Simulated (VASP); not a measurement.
# Density of states of FeNi by spin

Tetrataenite (FeNi) in the tetragonal space group P4/mmm, with a = 2.463 Å and c = 3.542 Å. Calculated in VASP with the PBEsol functional (13 × 13 × 9 k-points). The cell was relaxed with PBEsol. Zero is the Fermi level. The minority spin is drawn downwards.

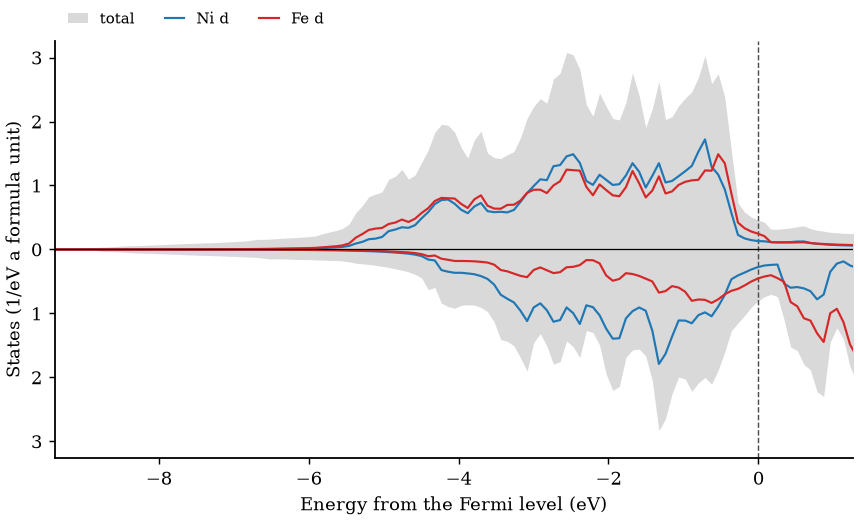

The two spins differ by 3.10 electrons a formula unit: a spin moment of 3.10 μB. At the Fermi level the majority spin has 0.46 and the minority spin 0.80 states per eV and formula unit, 1.7 times as many in the minority spin. Of the few simple magnetic orders tried, parallel moments have the lowest energy. The curves by orbital count only what lies inside spheres round the atoms.

The run (VASP, SCF and DOS, PBEsol, spin-polarised, FeNi, 2 atoms, k-mesh 13×13×9, cutoff 400 eV) took 36 s on 4 MPI ranks of AMD EPYC 7R43 (Zen 3), shared host.
